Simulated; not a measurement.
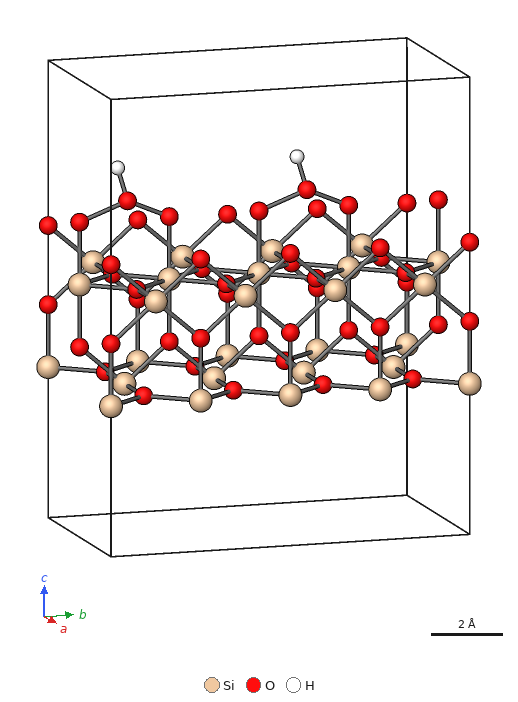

The structure as given in the input (ball-and-stick view of the 1 × 2 repeat of the cell, with the vacuum cut short, seen slightly off an axis). An atom can appear more than once, as a periodic image.

# Si8HO17: geometry relaxation (part 1 of 3)

System: Si8HO17 (slab, 26 atoms in the cell).
Method: DFT PBE-D3(BJ), scalar-relativistic, plane waves, PAW, PAW set soft_1, spin-polarised.

The structure derives from an entry of the Crystallography Open Database. The input holds or restrains some coordinates. It belongs to a series of runs on one base structure; here: start relaxed.

## What the program printed
```
Engine: dft, aarch64-unknown-linux-gnu
Pseudopotentials: kind: paw
Pseudopotential: Si, paw, valence charge 4, recommended cutoff 420 eV (normal), [file]
Pseudopotential: O, paw, valence charge 6, recommended cutoff 420 eV (normal), [file]
Pseudopotential: H, paw, valence charge 1, recommended cutoff 420 eV (normal), [file]
Functional definition: PBE
  parameter kappa = 0.804
  parameter beta = 0.06672455060314922
  exchange = pbe_x(kappa = kappa, mu = beta*pi^2/3)
  correlation = pbe_c(beta = beta)
Crystal: 26 atoms, lattice volume = 525.979 Å³
Basis set: ecut = 420 eV, 10281 PW (Γ), exchange–correlation on 80×72×240 points (8 copies of the dense FFT grid, shifted against one another)
Bands: 94, of which v1, the nominal top of the filled ones, is band 68 counted from 1 (67 counted from 0)
Symmetry: 1 space group operations
Space group: P1 (ITA 1), of the structure as read, at distance tolerance 8.1e-5 Å
Magnetic group: BNS 1.1 (UNI 1), of the structure as read, at distance tolerance 8.1e-5 Å
k-points: 4
Non-local potential: Si, projectors of the file, l = 0: 2, l = 1: 2, l = 2: 1
Non-local potential: O, projectors of the file, l = 0: 2, l = 1: 2, l = 2: 1
Non-local potential: H, projectors of the file, l = 0: 2, l = 1: 1
PAW form: soft (Blöchl's): semilocal exchange-correlation on the pseudo side does not see the compensation charge
PAW one-centre angular grid: Si, 110 points (default); XC on 64 Gauss nodes
PAW one-centre angular grid: O, 110 points (default); XC on 64 Gauss nodes
PAW one-centre angular grid: H, 110 points (default); XC on 64 Gauss nodes
Initial density: superposition of atomic densities (neutral atoms: chi_scale 0, normalization atom)
Starting moments: Σ|m| = 1 μB on 1 of 26 sites
Initial wavefunctions: pseudopotential atomic-orbital guess
Functional: x = pbe(κ = 0.804, μ = 0.2195149727645171), c = pbe(β = 0.06672455060314922)
SCF iter   1: F=—  HF=-14777.094336 eV  |F-HF|=—  |Δ(HF+E_count)|=         —  Δρ=6.22e-2 (↑6.22e-2 ↓6.22e-2)  dr2=7.76e1  dr2_m=5.84e-1  M=0.144 μB ∫|m|=0.233 μB  β_m=0.30  ethr=3.10e-3  ⟨swp⟩=8.1  Hψ=4250  notcnv=0  defer=54
preconditioner: auto → Resta (q_TF=auto, 2.175 Å⁻¹)  ε∞=2.1  [insulator: Δε(μ)=0.051 eV  Ē_g=18.120 eV  σ=0.020 eV  W_gap=0.54  n_scr=84 (ndim 8)  ℏωp=18.8 eV  f_vac=0.521  D(μ)=11.27/eV (n_scr^D=74)  ε∞_Penn≈2.1  vacuum switching on, ρ_ref=2.4e-2 e/Å³]
spin=Collinear: Resta preconditioning applied to the charge; magnetization (m = ρ↑ − ρ↓) channel mixes plain (no charge-response kernel on spin).
SCF iter   2: F=—  HF=-14757.779358 eV  |F-HF|=—  |Δ(HF+E_count)|=    1.93e1  Δρ=2.82e-2 (↑2.74e-2 ↓2.82e-2)  dr2=1.35e1  dr2_m=3.94e-1  M=0.000 μB ∫|m|=0.195 μB  β_m=0.30  ethr=3.10e-3  ⟨swp⟩=4.0  Hψ=1916  notcnv=0  defer=164
SCF iter   3: F=—  HF=-14757.944256 eV  |F-HF|=—  |Δ(HF+E_count)|=   1.65e-1  Δρ=4.34e-2 (↑4.09e-2 ↓4.34e-2)  dr2=1.76e2  dr2_m=1.98e-1  M=0.692 μB ∫|m|=0.738 μB  β_m=0.30  ethr=3.10e-3  ⟨swp⟩=3.0  Hψ=1434  notcnv=0  defer=165
SCF iter   4: F=—  HF=-14755.045574 eV  |F-HF|=—  |Δ(HF+E_count)|=    2.90e0  Δρ=1.58e-2 (↑1.40e-2 ↓1.58e-2)  dr2=2.56e0  dr2_m=1.76e-1  M=0.007 μB ∫|m|=0.138 μB  β_m=0.30  ethr=3.10e-3  ⟨swp⟩=3.9  Hψ=972  notcnv=0  defer=138
SCF iter   5: F=—  HF=-14755.334628 eV  |F-HF|=—  |Δ(HF+E_count)|=   2.89e-1  Δρ=8.84e-3 (↑7.44e-3 ↓8.84e-3)  dr2=2.86e0  dr2_m=9.82e-2  M=0.000 μB ∫|m|=0.107 μB  β_m=0.30  ethr=1.90e-3  ⟨swp⟩=2.0  Hψ=910  notcnv=0  defer=172
SCF iter   6: F=—  HF=-14755.343459 eV  |F-HF|=—  |Δ(HF+E_count)|=   8.83e-3  Δρ=6.41e-3 (↑5.29e-3 ↓6.41e-3)  dr2=2.59e0  dr2_m=5.52e-2  M=0.000 μB ∫|m|=0.084 μB  β_m=0.30  ethr=1.90e-3  ⟨swp⟩=1.0  Hψ=654  notcnv=0  defer=172
SCF iter   7: F=—  HF=-14755.224998 eV  |F-HF|=—  |Δ(HF+E_count)|=   1.18e-1  Δρ=5.45e-3 (↑4.55e-3 ↓5.45e-3)  dr2=2.16e0  dr2_m=3.08e-2  M=0.000 μB ∫|m|=0.068 μB  β_m=0.30  ethr=1.90e-3  ⟨swp⟩=1.0  Hψ=726  notcnv=0  defer=172
SCF iter   8: F=—  HF=-14755.103087 eV  |F-HF|=—  |Δ(HF+E_count)|=   1.22e-1  Δρ=4.71e-3 (↑3.97e-3 ↓4.71e-3)  dr2=1.75e0  dr2_m=1.76e-2  M=0.000 μB ∫|m|=0.055 μB  β_m=0.30  ethr=1.60e-3  ⟨swp⟩=1.0  Hψ=726  notcnv=0  defer=172
Mixer restart at iter 8: flushing history
spin-set hold released at iteration 8 (site moments contracting): the magnetisation degrees of freedom join the quasi-Newton model from the next iteration; the mixer history was flushed
SCF iter   9: F=—  HF=-14755.766733 eV  |F-HF|=—  |Δ(HF+E_count)|=   6.64e-1  Δρ=2.28e-2 (↑2.28e-2 ↓2.26e-2)  dr2=4.11e1  dr2_m=8.48e-3  M=0.033 μB ∫|m|=0.068 μB  β_m=0.13  ethr=1.29e-3  ⟨swp⟩=3.6  Hψ=1137  notcnv=0  defer=155  recentre
SCF iter  10: F=—  HF=-14755.031032 eV  |F-HF|=—  |Δ(HF+E_count)|=   7.36e-1  Δρ=4.34e-3 (↑3.85e-3 ↓4.34e-3)  dr2=1.49e0  dr2_m=1.32e-2  M=0.000 μB ∫|m|=0.051 μB  β_m=0.03  ethr=1.29e-3  ⟨swp⟩=2.6  Hψ=965  notcnv=0  defer=140
SCF iter  11: F=—  HF=-14754.969297 eV  |F-HF|=—  |Δ(HF+E_count)|=   6.17e-2  Δρ=3.94e-3 (↑3.45e-3 ↓3.94e-3)  dr2=1.22e0  dr2_m=1.30e-2  M=0.002 μB ∫|m|=0.050 μB  β_m=0.05  ethr=1.10e-3  ⟨swp⟩=1.0  Hψ=810  notcnv=0  defer=140
SCF iter  12: F=—  HF=-14754.945771 eV  |F-HF|=—  |Δ(HF+E_count)|=   2.35e-2  Δρ=3.91e-3 (↑3.48e-3 ↓3.91e-3)  dr2=1.06e0  dr2_m=6.07e-3  M=0.092 μB ∫|m|=0.111 μB  β_m=0.12  ethr=9.04e-4  ⟨swp⟩=2.1  Hψ=633  notcnv=0  defer=140
SCF iter  13: F=—  HF=-14754.921891 eV  |F-HF|=—  |Δ(HF+E_count)|=   2.39e-2  Δρ=2.35e-3 (↑1.84e-3 ↓2.35e-3)  dr2=2.10e-1  dr2_m=6.83e-3  M=0.096 μB ∫|m|=0.117 μB  β_m=0.18  ethr=7.83e-4  ⟨swp⟩=1.8  Hψ=879  notcnv=0  defer=140
SCF iter  14: F=—  HF=-14754.928579 eV  |F-HF|=—  |Δ(HF+E_count)|=   6.69e-3  Δρ=4.64e-3 (↑2.47e-3 ↓4.64e-3)  dr2=4.67e-1  dr2_m=1.18e-2  M=0.172 μB ∫|m|=0.188 μB  β_m=0.05  ethr=1.55e-4  ⟨swp⟩=2.0  Hψ=1031  notcnv=0  defer=140
SCF iter  15: F=—  HF=-14754.917180 eV  |F-HF|=—  |Δ(HF+E_count)|=   1.14e-2  Δρ=2.36e-3 (↑1.03e-3 ↓2.36e-3)  dr2=8.05e-2  dr2_m=1.12e-2  M=0.228 μB ∫|m|=0.239 μB  β_m=0.13  ethr=1.55e-4  ⟨swp⟩=1.1  Hψ=613  notcnv=0  defer=140
SCF iter  16: F=—  HF=-14754.952782 eV  |F-HF|=—  |Δ(HF+E_count)|=   3.56e-2  Δρ=4.00e-3 (↑2.85e-3 ↓4.00e-3)  dr2=1.05e0  dr2_m=3.04e-3  M=0.024 μB ∫|m|=0.050 μB  β_m=0.13  ethr=5.97e-5  ⟨swp⟩=3.0  Hψ=773  notcnv=0  defer=140
SCF iter  17: F=—  HF=-14754.951803 eV  |F-HF|=—  |Δ(HF+E_count)|=   9.79e-4  Δρ=6.14e-3 (↑2.16e-3 ↓6.14e-3)  dr2=1.30e0  dr2_m=2.93e-2  M=0.370 μB ∫|m|=0.377 μB  β_m=0.10  ethr=5.97e-5  ⟨swp⟩=2.2  Hψ=916  notcnv=0  defer=164
SCF iter  18: F=—  HF=-14754.932284 eV  |F-HF|=—  |Δ(HF+E_count)|=   1.95e-2  Δρ=4.36e-3 (↑1.26e-3 ↓4.36e-3)  dr2=3.43e-1  dr2_m=3.05e-2  M=0.385 μB ∫|m|=0.392 μB  β_m=0.09  ethr=5.97e-5  ⟨swp⟩=1.0  Hψ=588  notcnv=0  defer=164
SCF iter  19: F=—  HF=-14754.928428 eV  |F-HF|=—  |Δ(HF+E_count)|=   3.86e-3  Δρ=4.09e-3 (↑1.50e-3 ↓4.09e-3)  dr2=2.01e-1  dr2_m=3.38e-2  M=0.440 μB ∫|m|=0.447 μB  β_m=0.07  ethr=5.97e-5  ⟨swp⟩=1.0  Hψ=588  notcnv=0  defer=164
SCF iter  20: F=—  HF=-14754.925369 eV  |F-HF|=—  |Δ(HF+E_count)|=   3.06e-3  Δρ=1.51e-3 (↑1.51e-3 ↓1.13e-3)  dr2=1.82e-2  dr2_m=7.33e-3  M=0.309 μB ∫|m|=0.319 μB  β_m=0.24  ethr=5.97e-5  ⟨swp⟩=1.8  Hψ=596  notcnv=0  defer=164
SCF iter  21: F=—  HF=-14754.928654 eV  |F-HF|=—  |Δ(HF+E_count)|=   3.29e-3  Δρ=1.20e-3 (↑1.20e-3 ↓8.24e-4)  dr2=1.11e-2  dr2_m=3.95e-3  M=0.348 μB ∫|m|=0.362 μB  β_m=0.46  ethr=1.35e-5  ⟨swp⟩=1.6  Hψ=844  notcnv=0  defer=164
SCF iter  22: F=—  HF=-14754.931137 eV  |F-HF|=—  |Δ(HF+E_count)|=   2.48e-3  Δρ=1.30e-3 (↑7.50e-4 ↓1.30e-3)  dr2=1.29e-2  dr2_m=4.49e-3  M=0.444 μB ∫|m|=0.462 μB  β_m=0.56  ethr=8.21e-6  ⟨swp⟩=2.2  Hψ=996  notcnv=0  defer=156
SCF iter  23: F=—  HF=-14754.933002 eV  |F-HF|=—  |Δ(HF+E_count)|=   1.87e-3  Δρ=1.36e-3 (↑6.69e-4 ↓1.36e-3)  dr2=1.41e-2  dr2_m=3.62e-3  M=0.471 μB ∫|m|=0.493 μB  β_m=0.58  ethr=8.21e-6  ⟨swp⟩=2.1  Hψ=852  notcnv=0  defer=149
SCF iter  24: F=—  HF=-14754.934324 eV  |F-HF|=—  |Δ(HF+E_count)|=   1.32e-3  Δρ=7.30e-4 (↑6.19e-4 ↓7.30e-4)  dr2=1.19e-2  dr2_m=1.46e-3  M=0.501 μB ∫|m|=0.524 μB  β_m=0.63  ethr=8.21e-6  ⟨swp⟩=2.0  Hψ=729  notcnv=0  defer=149
SCF iter  25: F=—  HF=-14754.939535 eV  |F-HF|=—  |Δ(HF+E_count)|=   5.21e-3  Δρ=1.17e-3 (↑7.33e-4 ↓1.17e-3)  dr2=1.26e-2  dr2_m=3.57e-3  M=0.608 μB ∫|m|=0.634 μB  β_m=0.90  ethr=8.21e-6  ⟨swp⟩=3.0  Hψ=777  notcnv=0  defer=148
SCF iter  26: F=—  HF=-14754.948492 eV  |F-HF|=—  |Δ(HF+E_count)|=   8.96e-3  Δρ=2.29e-3 (↑1.51e-3 ↓2.29e-3)  dr2=5.42e-2  dr2_m=1.28e-2  M=0.839 μB ∫|m|=0.865 μB  β_m=0.20  ethr=8.21e-6  ⟨swp⟩=2.8  Hψ=840  notcnv=0  defer=148  recentre
SCF iter  27: F=—  HF=-14754.943468 eV  |F-HF|=—  |Δ(HF+E_count)|=   5.02e-3  Δρ=1.31e-3 (↑1.08e-3 ↓1.31e-3)  dr2=5.05e-3  dr2_m=6.24e-3  M=0.727 μB ∫|m|=0.754 μB  β_m=0.89  ethr=8.21e-6  ⟨swp⟩=2.0  Hψ=662  notcnv=0  defer=148
[...]
  greatest PAW one-centre occupation: 0.880 electrons in one spin orbital (limit 2), on the O atom at site 8 (counted from 0), in its partial waves of l = 0
relax step   1: F+E_penalty+E_count = -14754.95786011 eV  Δ(F+E_penalty+E_count) = +0.000e0 eV  max|allowed force component| = 5.121e0 eV/Å  Δτ_max = 0.0000 Å  (41 SCF iters, dr2 threshold 1.00e-4 eV, accepted)
Initial density: handed on by an earlier stage of this run
Starting moments: Σ|m| = 1 μB on 1 of 26 sites; this step starts from the density that it was given
Initial wavefunctions: those handed on with the density
preconditioner: auto → LDOS  [metal: Δε(μ)=0.017 eV  Ē_g=15.576 eV  σ=0.020 eV  W_gap=0.20  n_scr=84 (ndim 8)  ℏωp=18.8 eV  f_vac=0.534  D(μ)=7.76/eV (n_scr^D=48)]
spin=Collinear: LDOS preconditioning applied to the charge; magnetization (m = ρ↑ − ρ↓) channel mixes plain (no charge-response kernel on spin).
preconditioner: auto → Resta (q_TF=auto, 2.175 Å⁻¹)  ε∞=2.5  [insulator: Δε(μ)=0.163 eV  Ē_g=15.585 eV  σ=0.020 eV  W_gap=0.57  n_scr=84 (ndim 8)  ℏωp=18.8 eV  f_vac=0.535  D(μ)=8.40/eV (n_scr^D=48)  ε∞_Penn≈2.5  vacuum switching on, ρ_ref=1.8e-2 e/Å³]
spin=Collinear: Resta preconditioning applied to the charge; magnetization (m = ρ↑ − ρ↓) channel mixes plain (no charge-response kernel on spin).
  greatest PAW one-centre occupation: 0.879 electrons in one spin orbital (limit 2), on the O atom at site 8 (counted from 0), in its partial waves of l = 0
relax step   2: F+E_penalty+E_count = -14755.94408410 eV  Δ(F+E_penalty+E_count) = -9.862e-1 eV  max|allowed force component| = 3.949e0 eV/Å  Δτ_max = 0.1842 Å  (15 SCF iters, dr2 threshold 1.00e-4 eV, accepted)
preconditioner: auto → Resta (q_TF=auto, 2.175 Å⁻¹)  ε∞=2.5  [insulator: Δε(μ)=0.133 eV  Ē_g=15.434 eV  σ=0.020 eV  W_gap=0.93  n_scr=84 (ndim 8)  ℏωp=18.8 eV  f_vac=0.533  D(μ)=0.94/eV (n_scr^D=2)  ε∞_Penn≈2.5  vacuum switching on, ρ_ref=1.7e-2 e/Å³]
spin=Collinear: Resta preconditioning applied to the charge; magnetization (m = ρ↑ − ρ↓) channel mixes plain (no charge-response kernel on spin).
preconditioner: auto → LDOS  [metal: Δε(μ)=0.024 eV  Ē_g=15.412 eV  σ=0.020 eV  W_gap=0.29  n_scr=84 (ndim 8)  ℏωp=18.8 eV  f_vac=0.533  D(μ)=7.04/eV (n_scr^D=32)]
spin=Collinear: LDOS preconditioning applied to the charge; magnetization (m = ρ↑ − ρ↓) channel mixes plain (no charge-response kernel on spin).
  greatest PAW one-centre occupation: 0.878 electrons in one spin orbital (limit 2), on the O atom at site 8 (counted from 0), in its partial waves of l = 0
relax step   3: F+E_penalty+E_count = -14756.76436009 eV  Δ(F+E_penalty+E_count) = -8.203e-1 eV  max|allowed force component| = 2.691e0 eV/Å  Δτ_max = 0.1979 Å  (15 SCF iters, dr2 threshold 1.00e-4 eV, accepted)
preconditioner: auto → Resta (q_TF=auto, 2.175 Å⁻¹)  ε∞=2.5  [insulator: Δε(μ)=0.233 eV  Ē_g=15.347 eV  σ=0.020 eV  W_gap=0.99  n_scr=84 (ndim 8)  ℏωp=18.8 eV  f_vac=0.532  D(μ)=0.09/eV (n_scr^D=0)  ε∞_Penn≈2.5  vacuum switching on, ρ_ref=1.7e-2 e/Å³]
spin=Collinear: Resta preconditioning applied to the charge; magnetization (m = ρ↑ − ρ↓) channel mixes plain (no charge-response kernel on spin).
the starting moments were not kept: the SCF closed with an absolute magnetisation of 3.9e-4 μB, where they sum to 1 μB in size (1 site). That is at most 0.1 of that sum. Measured as dr2_m measures the in/out step, that magnetisation stands 2.0e-8 eV from none, at or under the dr2_threshold of 1.0e-4 eV: it is no larger than a step whose dr2_m would equal this threshold.
relax step   4: F+E_penalty+E_count = -14757.25393425 eV  Δ(F+E_penalty+E_count) = -4.896e-1 eV  max|allowed force component| = 1.540e0 eV/Å  Δτ_max = 0.0672 Å  (9 SCF iters, dr2 threshold 1.00e-4 eV, accepted)
preconditioner: auto → Resta (q_TF=auto, 2.175 Å⁻¹)  ε∞=2.5  [insulator: Δε(μ)=0.306 eV  Ē_g=15.501 eV  σ=0.020 eV  W_gap=1.00  n_scr=84 (ndim 8)  ℏωp=18.8 eV  f_vac=0.534  D(μ)=0.03/eV (n_scr^D=0)  ε∞_Penn≈2.5  vacuum switching on, ρ_ref=1.7e-2 e/Å³]
spin=Collinear: Resta preconditioning applied to the charge; magnetization (m = ρ↑ − ρ↓) channel mixes plain (no charge-response kernel on spin).
the starting moments were not kept: the SCF closed with an absolute magnetisation of 3.6e-4 μB, where they sum to 1 μB in size (1 site). That is at most 0.1 of that sum. Measured as dr2_m measures the in/out step, that magnetisation stands 5.6e-8 eV from none, at or under the dr2_threshold of 1.0e-4 eV: it is no larger than a step whose dr2_m would equal this threshold.
relax step   5: F+E_penalty+E_count = -14757.35329861 eV  Δ(F+E_penalty+E_count) = -9.936e-2 eV  max|allowed force component| = 5.718e-1 eV/Å  Δτ_max = 0.0982 Å  (7 SCF iters, dr2 threshold 1.00e-4 eV, accepted)
preconditioner: auto → Resta (q_TF=auto, 2.175 Å⁻¹)  ε∞=2.5  [insulator: Δε(μ)=0.301 eV  Ē_g=15.480 eV  σ=0.020 eV  W_gap=1.00  n_scr=84 (ndim 8)  ℏωp=18.8 eV  f_vac=0.534  D(μ)=0.03/eV (n_scr^D=0)  ε∞_Penn≈2.5  vacuum switching on, ρ_ref=1.7e-2 e/Å³]
spin=Collinear: Resta preconditioning applied to the charge; magnetization (m = ρ↑ − ρ↓) channel mixes plain (no charge-response kernel on spin).
the starting moments were not kept: the SCF closed with an absolute magnetisation of 2.1e-4 μB, where they sum to 1 μB in size (1 site). That is at most 0.1 of that sum. Measured as dr2_m measures the in/out step, that magnetisation stands 2.2e-8 eV from none, at or under the dr2_threshold of 4.5e-5 eV: it is no larger than a step whose dr2_m would equal this threshold.
```

Timing: the PBE-D3(BJ) relaxation behind this (26 atoms in its input) needed 2.9 min of wall time on 2 threads of Arm Neoverse V2, with a peak memory of 1 GiB. Command: `dft run input.yaml --threads 2 --pin off --max-ram 5120MiB --backend cpu --events-out ev --progress --plain --runs-dir out`. The host was shared with other jobs. The program was a development build.
